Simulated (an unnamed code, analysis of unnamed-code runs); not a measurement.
# V_F (0) in a 144-atom cell of ScOF (P2_1/c), part 2 of 2

Wanted: the geometry of V_F at charge 0 in ScOF (P2_1/c), and the states that it brings. We take a cell of 144 host atoms with 1 F taken out.

unnamed code; plane-wave PAW DFT, PBEsol; relaxation and single points of a defect supercell.

So far: Set-up; Relaxation, PBEsol.

## 3. Levels and charges at this geometry

Level of this step: plane-wave PAW DFT, PBEsol; single point of a neutral defect supercell on the structure relaxed with PBEsol (unnamed code).

This run also reports how far each state near the gap is spread, and the spin density at the nuclei.

Contents of q0_M1.point/input.yaml:

```yaml
crystal:
  checkpoint: "../q0_M1.relax_smeared.run"
  host: checkpoint
basis:
  ecutwfc: 420
  xc_grid: 2
hamiltonian:
  xc: pbesol
kpoints:
  mp_grid: { grid: [1, 1, 1] }
magnetization:
  spin_polarized: true
  initial_magnetization: 1
  spin_locking: { lock_magnetization: hard }
scf:
  occupations: { method: fermi_dirac, width: 0.01 }
  max_iter: 60
output:
  forces: true
  eigenvalues: true
  charged_corrections:
    epsilon: [[3.33, 0.0, -0.09], [0.0, 4.06, 0.0], [-0.09, 0.0, 3.96]]
    static_epsilon: [[9.23, 0.0, -0.78], [0.0, 15.47, 0.0], [-0.78, 0.0, 14.34]]
    defect_position: [0.423332, 0.451965, 0.32953]
  eigenstates: { localisation: true }
  populations: true
  efg: {}
  band_densities: [{ bands: [v1, v1] }, { bands: [c1, c1] }]
  write_density: true
  write_potential: true
  volumetric_format: npy
checkpoint:
  read: "../q0_M1.relax_smeared.run"
  write: "../q0_M1.point.run"
  compress: false
  write_wavefunctions: false
  write_every: 100000
```

On the command line:

```sh
$ dft run input.yaml --threads 4 --pin off --max-ram 15073MiB --backend cpu --events-out ev --progress --plain --runs-dir out
```

Numbers of over 12 decimals in the logs are rounded to 6 here.

What it wrote:

```text
[...]
crystal.checkpoint: the structure is that of <dir>, a `relax` run, at its step 5: its result, under pbesol at a charge of 0 e; 143 atoms read, 0 with a starting moment; crystal.structure_sha256 for this input is
[...]
Crystal: 143 atoms, lattice volume = 1627.194 Å³
Basis set: ecut = 420 eV, 31801 PW (Γ), exchange–correlation on 160×200×144 points (8 copies of the dense FFT grid, shifted against one another)
Bands: 716, of which v1, the nominal top of the filled ones, is band 573 counted from 1 (572 counted from 0)
Symmetry: 1 space group operations
[...]
k-points: 1
[...]
Starting moments: Σ|m| = 1 μB on 143 of 143 sites; this step starts from the density that it was given
[...]
SCF iter   1: F=—  HF=-166176.628315 eV  |F-HF|=—  |Δ(HF+E_count)|=         —  Δρ=1.37e-6 (↑1.37e-6 ↓1.36e-6)  dr2=9.65e-8  dr2_m=1.14e-10  M=1.000 μB ∫|m|=1.032 μB  β_m=0.30  ethr=2.67e-11  ⟨swp⟩=7.0  Hψ=3639  notcnv=0
[...]
spin=Collinear: Resta preconditioning applied to the charge; magnetization (m = ρ↑ − ρ↓) channel mixes plain (no charge-response kernel on spin).
SCF iter   2: F=-166176.628315 eV  HF=-166176.628315 eV  |F-HF|=3.96e-9  |Δ(HF+E_count)|=  1.16e-10  Δρ=9.21e-7 (↑9.21e-7 ↓9.15e-7)  dr2=5.14e-8  dr2_m=7.08e-11  M=1.000 μB ∫|m|=1.032 μB  ethr=8.43e-12  ⟨swp⟩=9.0  Hψ=6468  notcnv=0
SCF 1 converged in 2 iterations: F = -166176.628315 eV  dr2 = 5.14e-8
[...]
SCF converged after 2 iterations
Magnetization: 1.0000 μB (573.0000 up, 572.0000 down)
Absolute magnetization: 1.0338 μB (∫|ρ↑−ρ↓|, with the PAW one-centre terms)
[...]
Per-site moments (μB) at R_I (Å): [(3.6076526427020456e-5, 0.850440), (3.321847920715071e-6, 0.849788), (0.000854357, 0.849864), [... 140 left out ...]
Free energy (F): -166176.628315 eV
[...]
Internal energy: -166176.628315 eV  (E = F + TS)
E sigma→0 (E₀):  -166176.628315 eV
Fermi energy:    11.405476 (↑ 11.424972, ↓ 9.629591) eV
[...]
--- Forces (eV/Å), atoms counted from 1 ---
  atom   1  Sc    -0.00154091     0.00523430     0.00032277
  atom   2  Sc     0.00141796    -0.00019685     0.00003039
  [... 5 atoms left out ...]
  atom   8  Sc    -0.00315338     0.00192532    -0.00114705
  [... 1 atom left out ...]
  atom  10  Sc     0.00056368     0.00504880    -0.00179149
  [... 9 atoms left out ...]
  atom  20  O      0.00144869    -0.00383124     0.00271147
  [... 6 atoms left out ...]
  atom  27  F      0.00245358    -0.00305386    -0.00000963
  [... 6 atoms left out ...]
  atom  34  F      0.00162789    -0.00210712    -0.00041362
  [... 35 atoms left out ...]
  atom  70  F      0.00236767    -0.00269448     0.00094594
  [... 2 atoms left out ...]
  atom  73  Sc    -0.00000475     0.00095393    -0.00000747
  [... 13 atoms left out ...]
  atom  87  O     -0.00107345    -0.00166394     0.00048696
  [... 12 atoms left out ...]
  atom 100  F      0.00100561     0.00102666     0.00124246
  [... 2 atoms left out ...]
  atom 103  F      0.00217349    -0.00023022     0.00007749
  [... 40 atoms left out ...]
  max |Σ_I F_I| component: 5.04e-5 eV/Å
--- PAW observables at the nuclei: V_zz in 10²¹ V/m², potentials from the cell's mean, atoms counted from 1 ---
  [... 14 lines on atoms farther from the defect left out ...]
  atom   8  Sc V_zz =    +3.408228   η = 0.2186   by run symmetry: allowed
            electrostatic potential = -2369.012699 V   contact ρ = 48427.260876 e/Å³   contact ρ_s (e/Å³): all electrons +0.760060, valence +0.899934
  [... 2 lines on atoms farther from the defect left out ...]
  atom  10  Sc V_zz =    +3.380943   η = 0.3986   by run symmetry: allowed
[...]
atom  20  O  V_zz =    +0.691820   η = 0.1697   by run symmetry: allowed
[...]
atom  27  F  V_zz =    +3.770715   η = 0.9405   by run symmetry: allowed
[...]
atom  34  F  V_zz =    -4.009369   η = 0.8189   by run symmetry: allowed
[...]
atom  70  F  V_zz =    -3.831326   η = 0.8973   by run symmetry: allowed
[...]
atom  73  Sc V_zz =    -2.645379   η = 0.7299   by run symmetry: allowed
[...]
atom  87  O  V_zz =    -0.933450   η = 0.3437   by run symmetry: allowed
[...]
atom 100  F  V_zz =    -3.805747   η = 0.9633   by run symmetry: allowed
[...]
atom 103  F  V_zz =    -4.320991   η = 0.7954   by run symmetry: allowed
[...]
--- Band table (eV) ---
[...]
--- Löwdin populations: 143 sites ---
  site symbol       q [e]    m [muB]
     0     Sc      9.7808     0.0003
     1     Sc      9.7801     0.0000
  [... 5 atoms left out ...]
     7     Sc      9.9131     0.3045
  [... 1 atom left out ...]
     9     Sc      9.8943     0.2420
  [... 9 atoms left out ...]
    19      O      6.6768    -0.0025
  [... 6 atoms left out ...]
    26      F      7.4784     0.0033
  [... 6 atoms left out ...]
    33      F      7.4774     0.0034
  [... 35 atoms left out ...]
    69      F      7.4773     0.0060
  [... 2 atoms left out ...]
    72     Sc      9.8897     0.2291
  [... 13 atoms left out ...]
    86      O      6.6758     0.0014
  [... 12 atoms left out ...]
    99      F      7.4781     0.0029
  [... 2 atoms left out ...]
   102      F      7.4720     0.0028
  [... 40 atoms left out ...]
  spilling = 0.002897 (of n_electrons = 1145.000000)
--- Band densities, each state counted as filled ---
  window                                       electrons  max residual (eV)  cut levels
  bands: [v1, v1]                    1.000000 + 1.000000             1.0e-4           0
  bands: [c1, c1]                    1.000000 + 1.000000             1.2e-5           0
```

The job ended after 1.7 min (4 threads of Arm Neoverse V1, shared host; peak memory 5.2 GiB).

From eigenstates.tsv, first k-point; energies on the run's zero. The participation number counts the atoms that a state is spread over, of 143; bands count from 0.

```csv
spin,band,energy (eV),occupation,participation,largest share on,share
down,566,7.326,1.00,43.2,O86,0.06
down,567,7.326,1.00,40.9,O122,0.06
down,568,7.336,1.00,25.6,O125,0.07
down,569,7.338,1.00,26.5,O21,0.06
down,570,7.344,1.00,25.7,O123,0.09
down,571,7.347,1.00,22.1,O20,0.08
down,572,11.902,0.00,14.6,Sc8,0.15
down,573,11.946,0.00,80.3,Sc75,0.02
down,574,12.043,0.00,50.7,Sc81,0.04
down,575,12.053,0.00,50.5,Sc46,0.05
down,576,12.062,0.00,49.6,Sc43,0.05
up,567,7.325,1.00,42.9,O122,0.06
up,568,7.335,1.00,25.4,O125,0.07
up,569,7.336,1.00,26.4,O21,0.06
up,570,7.342,1.00,26.5,O123,0.09
up,571,7.345,1.00,22.4,O55,0.08
up,572,10.909,1.00,7.5,Sc8,0.24
up,573,11.941,0.00,81.2,Sc9,0.02
up,574,12.029,0.00,43.1,Sc10,0.08
up,575,12.039,0.00,48.9,Sc11,0.05
up,576,12.050,0.00,42.2,Sc38,0.05
up,577,12.060,0.00,63.7,Sc72,0.04
```

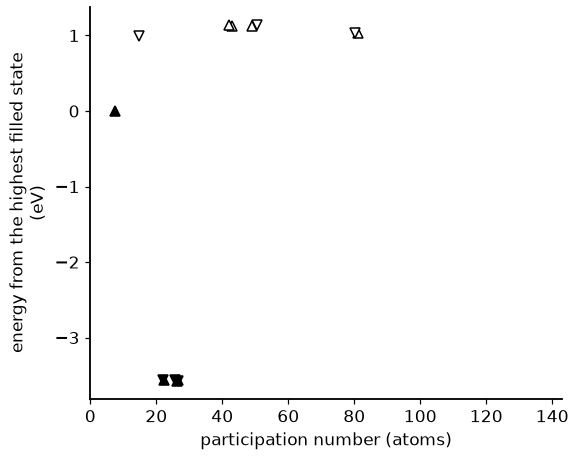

States next to the filling edge at the first k-point: energy against spread. Filled marks are occupied, open marks empty; triangles up and down are the spins.

Under PBEsol at the zone centre alone, the highest filled state is spin up, spread over 7 of 143 atoms, and the lowest empty one, 0.99 eV above it, is spin down, spread over 15 of 143 atoms.

Valence electrons by atom (Löwdin), nearest atoms first, with the excess over far atoms of the same element, which can also hold differences between inequivalent host sites (the log counts sites from 0):

```csv
atom,distance from the centre (Å),electrons,excess
Sc8,2.13,9.913,0.133
Sc10,2.22,9.894,0.114
Sc73,2.28,9.890,0.109
O87,2.46,6.676,0.002
F103,2.52,7.472,-0.006
F34,2.70,7.477,-0.001
F70,2.70,7.477,-0.001
F27,2.73,7.478,0.000
```

The largest moments in the atoms' spheres: Sc8 0.09, Sc73 0.07, Sc10 0.07, F70 0.01, O87 0.01, F103 0.01 μB.

Isotropic hyperfine couplings from the contact spin densities (Fermi contact term with core polarisation, no dipolar part), the largest:

```csv
atom,isotope,distance from the centre (Å),contact spin density (e/Å³),A (MHz)
Sc8,45Sc,2.13,0.760,122.5
F70,19F,2.70,0.134,83.2
F34,19F,2.70,0.130,81.3
Sc10,45Sc,2.22,0.471,76.0
F100,19F,2.74,0.0912,56.8
F27,19F,2.73,0.0783,48.8
Sc73,45Sc,2.28,0.282,45.5
F103,19F,2.52,0.0716,44.7
Sc4,45Sc,4.08,0.0464,7.5
F30,19F,3.84,0.0108,6.8
```

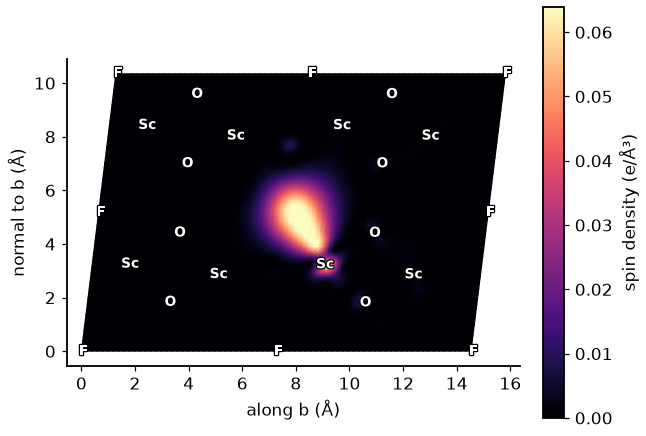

Spin density in the bc plane at fractional x = 0.423, through the centre, with atoms of Sc and O and F within 0.45 Å of it.

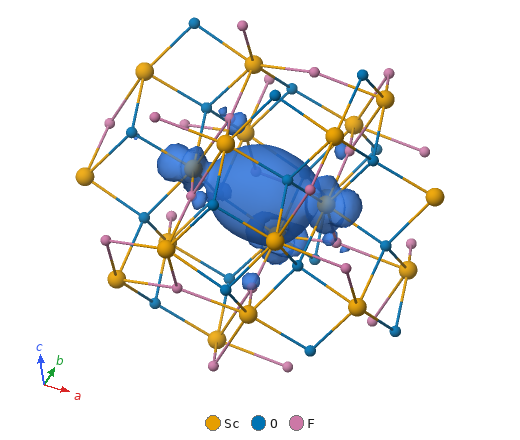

Surface of spin density = 0.015 e/Å³, which holds about 70 % of the integral of its size. Atoms within 5.5 Å of the centre are drawn.

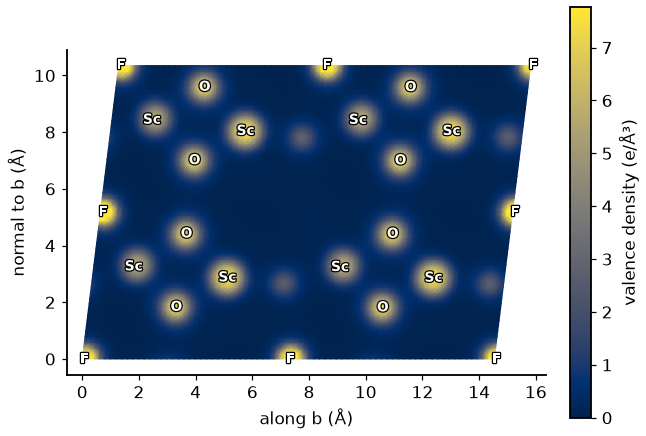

Valence density in the bc plane at fractional x = 0.423, through the centre, with atoms of Sc and O and F within 0.45 Å of it. It is the smooth field of the valence electrons, not physical close to the nuclei.

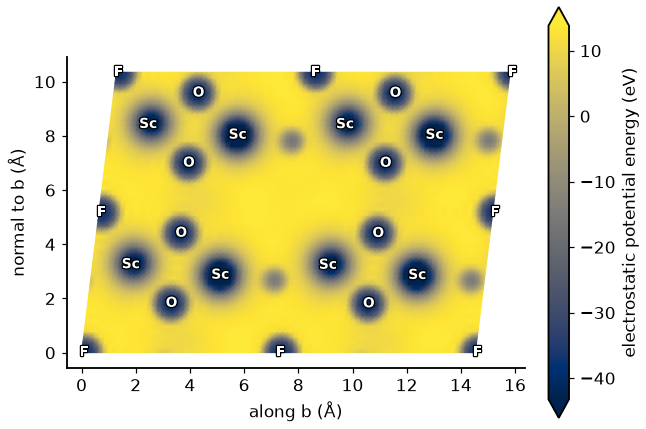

Electrostatic potential energy in the bc plane at fractional x = 0.423, through the centre, with atoms of Sc and O and F within 0.45 Å of it. With pseudopotentials it is smooth inside the atoms' cores, unlike the true potential.

From the caveats of place-levels on the PBEsol run of this state at the zone centre alone, each cut to its opening words:

- charge 0 (1 μB): its only k-point is the zone centre, where a defect's energies can be off by tenths of an eV or more
- charge 0 (1 μB): flagged: stability check not made

## 4. Summary of results

```json
{
 "charge": "0",
 "total moment": "1.00 μB, locked in the input",
 "energy gained in the first finished relaxation of this state as set up": "5.54 eV, from the randomly displaced start",
 "largest displacement from the ideal sites": "0.09 Å",
 "atoms nearest to the centre": "Sc 2.13, Sc 2.22, Sc 2.28, O 2.46, F 2.52, F 2.70, F 2.70, F 2.73, F 2.74 Å",
 "highest filled state at the first k-point": "spin up, spread over 7 of 143 atoms",
 "lowest empty state at the first k-point": "0.99 eV above it, spin down, spread over 15 of 143 atoms",
 "largest contact hyperfine coupling": "122 MHz (45Sc, Sc8)"
}
```

In words: At charge 0 the cell relaxes by 5.54 eV from its start (a figure that depends in part on that start) in its first finished relaxation; after the last one (PBEsol) atoms stand up to 0.09 Å from the ideal sites; at the first k-point the highest filled state is spread over 7 of 143 atoms and the lowest empty one lies 0.99 eV above it. place-levels (PBEsol) holds charge 0 at 1 μB, and puts (+1/0) at 3.77 eV above the valence top, with a gap of 4.55 eV. The energy fell by 5.543 eV from the randomly displaced start; against the sites as typed, O87 ends farthest off, by 0.09 Å, once the mean shift is taken out. Keep in mind: sampling at the zone centre alone can move energies of charged and open-shell states by tenths of an eV or more in cells of this size; PBEsol makes the gap too small and tends to spread out bound carriers.

[Logs are printed without paths, hosts, clocks, repeated set-up lines and the standing remarks that a program may print on its own settings, such as how far it seeks lower states.]

[Hosts, paths, dates, database ids (printed as entryN), source tags and the programs' standing remarks are cut or masked in the printed files.]

[A defect's name tells the site on which it was built; relaxed atoms can leave that site.]

[For some hosts the program warned that the k-mesh of the response run may be too coarse for force constants and the static dielectric constant; such warnings are not shown here.]
